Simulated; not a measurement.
# CH₃Al (singlet): correlated methods under varied settings at a displaced geometry (v1)

What do other methods and options give for CH₃Al (singlet) at this geometry, and how long do they take?

Method: the settings change from run to run; program: unnamed code, Gaussian basis.

15 further runs of the same task are left out: 2 for a known fault of the program, 6 that didn't finish, 7 set aside as unsound or not needed.

## 1. The system

The geometry is a PBE0/def2-TZVP stationary point (not a proven minimum) with its atoms shifted at random (size 0.040 Å).

5 atoms, charge 0, spin multiplicity 1.

Atoms are counted from 1 here; the program's logs count them from 0.

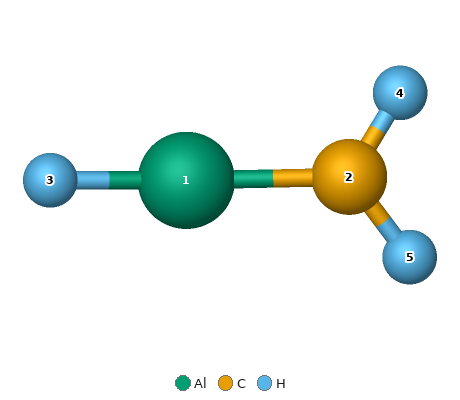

The geometry (aluminium teal, carbon amber, hydrogen blue); atoms are numbered from 1 in the order of the file.

Geometry (Å):

| atom | x (Å) | y (Å) | z (Å) |
| --- | --- | --- | --- |
| Al1 | -0.0201 | 0.0041 | 0.5918 |
| C2 | 0.0470 | -0.0120 | -1.2000 |
| H3 | 0.2105 | 0.0473 | 2.1001 |
| H4 | -0.0951 | 0.8970 | -1.7955 |
| H5 | -0.1375 | -0.9118 | -1.8470 |

## 2. HF/6-31G

File in.yaml:

```yaml
crystal:
  periodic: [false, false, false]
  atoms:
    - {symbol: Al, position_ang: [-0.020104, 0.004134, 0.591811]}
    - {symbol: C, position_ang: [0.047018, -0.012010, -1.200038]}
    - {symbol: H, position_ang: [0.210544, 0.047302, 2.100059]}
    - {symbol: H, position_ang: [-0.095129, 0.896994, -1.795499]}
    - {symbol: H, position_ang: [-0.137514, -0.911843, -1.846987]}
basis:
  gaussian: {orbitals: 6-31G, fitting: {mean_field: def2-universal-jkfit}}
magnetization: {spin_polarized: true, initial_magnetization: 0}
hamiltonian: {xc: hf}
scf: {lower_state_search: light}
output: {forces: true, orbitals: {seedname: orbitals}}
```

On the command line:

```
> dft run in.yaml --threads 1 --pin off --events-out ev --progress --plain --max-ram 2393MiB
```

Output:

```text
Functional definition: HF
  name "HF"
  cite "Fock, Z. Phys. 61, 126 (1930) doi:10.1007/BF01340294"
  parent pbe
  exchange = exact_x
  correlation = 0
257 factors; integrals over basis functions are off by at most 7.8e-2 eV
mean field evaluation 1: about -7653.3923 eV, gradient 2.2e1 eV
mean field evaluation 2: about -7654.9540 eV, gradient 1.7e1 eV
mean field evaluation 4: about -7656.6505 eV, gradient 6.0e-1 eV
mean field evaluation 8: about -7656.7524 eV, gradient 7.0e-1 eV
mean field evaluation 16: about -7655.1647 eV, gradient 6.4e0 eV
mean field evaluation 32: about -7656.3697 eV, gradient 1.7e0 eV
mean field evaluation 64: about -7649.1651 eV, gradient 1.7e1 eV
mean field evaluation 96: about -7653.8773 eV, gradient 5.6e0 eV
mean field -7656.84468705 eV, -281.3838522533 hartree, gradient 9.1e-6 eV, S^2 0.483241; 2 other end points of the search recorded, 0 dependent functions left out
the calculation of the forces begins
reference -7656.84468705 eV, -281.3838522533 hartree; 11, 11 occupied and 17, 17 virtual orbitals, 257 factors
Total energy: -7656.84468705 eV, -281.3838522533 hartree
Atom 0 at    -0.020104     0.004134     0.591811 Å, force    -0.762612    -0.036190     0.696263 eV/Å
Atom 1 at     0.047018    -0.012010    -1.200038 Å, force    -0.325452    -0.641382    -2.822228 eV/Å
Atom 2 at     0.210544     0.047302     2.100059 Å, force     0.479921     0.004537     0.741391 eV/Å
Atom 3 at    -0.095129     0.896994    -1.795499 Å, force     0.218715    -0.340487     0.380271 eV/Å
Atom 4 at    -0.137514    -0.911843    -1.846987 Å, force     0.389429     1.013521     1.004303 eV/Å
Dipole moment:     0.085102     0.000838     0.152558 e Å
```

Wall time 0.36 s (1 thread of Arm Neoverse V1, shared host).

From the report: ⟨S²⟩ of the determinant 0.483 (pure singlet: 0.00).

## 3. CISD/cc-pVDZ

File in.yaml:

```yaml
crystal:
  periodic: [false, false, false]
  atoms:
    - {symbol: Al, position_ang: [-0.020104, 0.004134, 0.591811]}
    - {symbol: C, position_ang: [0.047018, -0.012010, -1.200038]}
    - {symbol: H, position_ang: [0.210544, 0.047302, 2.100059]}
    - {symbol: H, position_ang: [-0.095129, 0.896994, -1.795499]}
    - {symbol: H, position_ang: [-0.137514, -0.911843, -1.846987]}
basis:
  gaussian: {orbitals: cc-pVDZ}
correlation: {active_space: {ras: {orbitals: [11, 0, 36], electrons: 22, max_holes: 2, max_particles: 2}, fixed_orbitals: true}}
```

Launched as before.

Output:

```text
Functional definition: HF
  name "HF"
  cite "Fock, Z. Phys. 61, 126 (1930) doi:10.1007/BF01340294"
  parent pbe
  exchange = exact_x
  correlation = 0
442 factors; integrals over basis functions are off by at most 1.1e-3 eV
mean field evaluation 1: about -7654.2363 eV, gradient 3.3e1 eV
mean field evaluation 2: about -7654.2375 eV, gradient 3.3e1 eV
mean field evaluation 4: about -7657.8650 eV, gradient 2.6e0 eV
mean field evaluation 8: about -7657.9351 eV, gradient 8.4e-2 eV
mean field -7657.93519890 eV, -281.4239278248 hartree, gradient 1.7e-6 eV, S^2 0.000000; 0 other end points of the search recorded, 0 dependent functions left out
reference -7657.93519890 eV, -281.4239278248 hartree; 11, 11 occupied and 36, 36 virtual orbitals, 442 factors
state -7664.03087734 eV, -281.6479398757 hartree
Total energy: -7664.03087734 eV, -281.6479398757 hartree
```

Wall time 11 s (1 thread of Arm Neoverse V1, shared host).

From the report: 226,909 determinants.

## 4. CCSD(T)/6-31G*

in.yaml, as its differences from that of step 3:

```diff
@@ -9,3 +9,5 @@
 basis:
-  gaussian: {orbitals: cc-pVDZ}
-correlation: {active_space: {ras: {orbitals: [11, 0, 36], electrons: 22, max_holes: 2, max_particles: 2}, fixed_orbitals: true}}
+  gaussian: {orbitals: "6-31G*"}
+magnetization: {spin_polarized: false}
+hamiltonian: {xc: {name: PBE}}
+correlation: {method: ccsd_t, electrons: outside_noble_gas, diis_vectors: 2}
```

Launched as before.

Output:

```text
Functional definition: PBE
  name "PBE"
  cite "Perdew, Burke & Ernzerhof, Phys. Rev. Lett. 77, 3865 (1996) doi:10.1103/PhysRevLett.77.3865"
  parent pbe
  parameter kappa = 0.804
  parameter beta = 0.06672455060314922
  exchange = pbe_x(kappa = kappa, mu = beta*pi^2/3)
  correlation = pbe_c(beta = beta)
403 factors; integrals over basis functions are off by at most 8.0e-4 eV
mean field evaluation 1: about -7661.3861 eV, gradient 6.7e1 eV
mean field evaluation 2: about -7661.3811 eV, gradient 6.7e1 eV
mean field evaluation 4: about -7671.2577 eV, gradient 2.1e1 eV
mean field evaluation 8: about -7674.2322 eV, gradient 4.7e-1 eV
mean field evaluation 16: about -7674.2317 eV, gradient 1.6e-5 eV
mean field evaluation 32: about -7662.2474 eV, gradient 2.4e1 eV
mean field -7674.23171576 eV, -282.0228137730 hartree, gradient 5.3e-6 eV, S^2 0.000000; 0 other end points of the search recorded, 0 dependent functions left out
6 core orbitals not correlated: weight in the atoms' cores, before any rotation towards them, 1.000 or more for the frozen orbitals, at most 0.000 for the correlated occupied ones
reference -7656.91244249 eV, -281.3863422199 hartree; 5, 5 occupied and 29, 29 virtual orbitals, 403 factors
second order -5.53687971 eV of doubles, -0.26774924 eV of singles
cycle   1  -5.80273282 eV  change   -6.6e-3 eV  update   8.1e-2
cycle   2  -6.02953248 eV  change   -2.3e-1 eV  update   2.9e-2
cycle   3  -6.10890229 eV  change   -7.9e-2 eV  update   1.4e-2
cycle   4  -6.11705750 eV  change   -8.2e-3 eV  update   4.8e-3
cycle   5  -6.11950809 eV  change   -2.5e-3 eV  update   2.2e-3
cycle   6  -6.11731548 eV  change    2.2e-3 eV  update   9.8e-4
cycle   7  -6.11692442 eV  change    3.9e-4 eV  update   5.1e-4
cycle   8  -6.11655912 eV  change    3.7e-4 eV  update   2.4e-4
cycle   9  -6.11630525 eV  change    2.5e-4 eV  update   1.4e-4
cycle  10  -6.11626321 eV  change    4.2e-5 eV  update   6.5e-5
cycle  11  -6.11623858 eV  change    2.5e-5 eV  update   3.6e-5
cycle  12  -6.11623555 eV  change    3.0e-6 eV  update   1.8e-5
cycle  13  -6.11623525 eV  change    3.1e-7 eV  update   7.8e-6
perturbative correction -0.27127604 eV, -0.0099692106 hartree
Total energy: -7663.29995378 eV, -281.6210789302 hartree
```

It took 1.3 s on 1 thread of Arm Neoverse V1, shared host.

From the report: correlation -6.3875 eV; T1 0.014; largest double amplitude 0.11. The orbitals are Kohn-Sham ones, so correlation energy and T1 don't compare with those on Hartree-Fock orbitals.

## 5. BCCD(T) on RHF/cc-pVDZ

in.yaml, as its differences from that of step 4:

```diff
@@ -9,5 +9,5 @@
 basis:
-  gaussian: {orbitals: "6-31G*"}
+  gaussian: {orbitals: cc-pVDZ}
 magnetization: {spin_polarized: false}
-hamiltonian: {xc: {name: PBE}}
-correlation: {method: ccsd_t, electrons: outside_noble_gas, diis_vectors: 2}
+correlation: {method: bccd_t, electrons: valence, diis_vectors: 12}
+output: {forces: true}
```

Launched as before.

Output:

```text
Functional definition: HF
  name "HF"
  cite "Fock, Z. Phys. 61, 126 (1930) doi:10.1007/BF01340294"
  parent pbe
  exchange = exact_x
  correlation = 0
442 factors; integrals over basis functions are off by at most 1.1e-3 eV
mean field evaluation 1: about -7654.2363 eV, gradient 3.3e1 eV
mean field evaluation 2: about -7654.2375 eV, gradient 3.3e1 eV
mean field evaluation 4: about -7657.8650 eV, gradient 2.6e0 eV
mean field evaluation 8: about -7657.9351 eV, gradient 8.4e-2 eV
mean field evaluation 16: about -7657.9241 eV, gradient 8.7e-1 eV
mean field -7657.93519890 eV, -281.4239278248 hartree, gradient 1.7e-6 eV, S^2 0.000000; 0 other end points of the search recorded, 0 dependent functions left out; unrestricted orbitals would lower it
6 core orbitals not correlated: weight in the atoms' cores, before any rotation towards them, 1.000 or more for the frozen orbitals, at most 0.000 for the correlated occupied ones
reference -7657.93519890 eV, -281.4239278248 hartree; 5, 5 occupied and 36, 36 virtual orbitals, 442 factors
second order -5.72057586 eV of doubles, -0.00000000 eV of singles
cycle   1  -6.14201410 eV  change   -4.2e-1 eV  update   7.8e-2
cycle   2  -6.37052537 eV  change   -2.3e-1 eV  update   2.9e-2
cycle   3  -6.42608078 eV  change   -5.6e-2 eV  update   1.4e-2
cycle   4  -6.42215974 eV  change    3.9e-3 eV  update   4.7e-3
cycle   5  -6.42226874 eV  change   -1.1e-4 eV  update   2.5e-3
cycle   6  -6.42253981 eV  change   -2.7e-4 eV  update   8.3e-4
cycle   7  -6.42277857 eV  change   -2.4e-4 eV  update   3.7e-4
cycle   8  -6.42283555 eV  change   -5.7e-5 eV  update   1.4e-4
cycle   9  -6.42283852 eV  change   -3.0e-6 eV  update   5.7e-5
cycle  10  -6.42282498 eV  change    1.4e-5 eV  update   2.3e-5
cycle  11  -6.42282864 eV  change   -3.7e-6 eV  update   9.9e-6
cycle  12  -6.42282941 eV  change   -7.7e-7 eV  update   3.5e-6
perturbative correction -0.26423261 eV, -0.0097103695 hartree
the calculation of the forces begins
Total energy: -7664.62226092 eV, -281.6696728214 hartree
Atom 0 at    -0.020104     0.004134     0.591811 Å, force    -0.326529    -0.025608    -0.081538 eV/Å
Atom 1 at     0.047018    -0.012010    -1.200038 Å, force    -0.073553    -0.721693    -1.243175 eV/Å
Atom 2 at     0.210544     0.047302     2.100059 Å, force     0.218469     0.007792     0.742417 eV/Å
Atom 3 at    -0.095129     0.896994    -1.795499 Å, force     0.021254     0.381609     0.001274 eV/Å
Atom 4 at    -0.137514    -0.911843    -1.846987 Å, force     0.160359     0.357899     0.581021 eV/Å
Dipole moment:    -0.021698     0.001115     0.318553 e Å
```

Run time: 1.8 s. Hardware: 1 thread of Arm Neoverse V1, shared host.

From the report: correlation -6.6871 eV; largest double amplitude 0.12.

## 6. CISD/6-31G*

in.yaml, as its differences from that of step 5:

```diff
@@ -9,5 +9,6 @@
 basis:
-  gaussian: {orbitals: cc-pVDZ}
-magnetization: {spin_polarized: false}
-correlation: {method: bccd_t, electrons: valence, diis_vectors: 12}
-output: {forces: true}
+  gaussian: {orbitals: "6-31G*", point_charges: [{charge: 0.50, position_ang: [4.928, 0.798, 0.598]}]}
+hamiltonian: {pseudopotentials: {relativity: scalar}}
+correlation: {active_space: {ras: {orbitals: [5, 0, 29], electrons: 10, max_holes: 2, max_particles: 2}, fixed_orbitals: true}}
+accuracy: high
+scf: {lower_state_search: full}
```

Same command.

Output:

```text
Functional definition: HF
  name "HF"
  cite "Fock, Z. Phys. 61, 126 (1930) doi:10.1007/BF01340294"
  parent pbe
  exchange = exact_x
  correlation = 0
816 factors; integrals over basis functions are off by at most 3.6e-9 eV
mean field evaluation 1: about -7665.1994 eV, gradient 3.2e1 eV
mean field evaluation 2: about -7665.2043 eV, gradient 3.2e1 eV
mean field evaluation 4: about -7668.5127 eV, gradient 2.5e0 eV
mean field evaluation 8: about -7668.5788 eV, gradient 8.1e-2 eV
mean field -7668.57892173 eV, -281.8150774242 hartree, gradient 2.8e-8 eV, S^2 0.000000; 0 other end points of the search recorded, 0 dependent functions left out
reference -7668.57892173 eV, -281.8150774242 hartree; 11, 11 occupied and 29, 29 virtual orbitals, 816 factors
state -7673.94102152 eV, -282.0121309570 hartree
Total energy: -7673.94102152 eV, -282.0121309570 hartree
Relativity: scalar
```

Wall time 0.9 s (1 thread of Arm Neoverse V1, shared host).

From the report: 29,436 determinants.

(Part 1 of 2 ends here.)
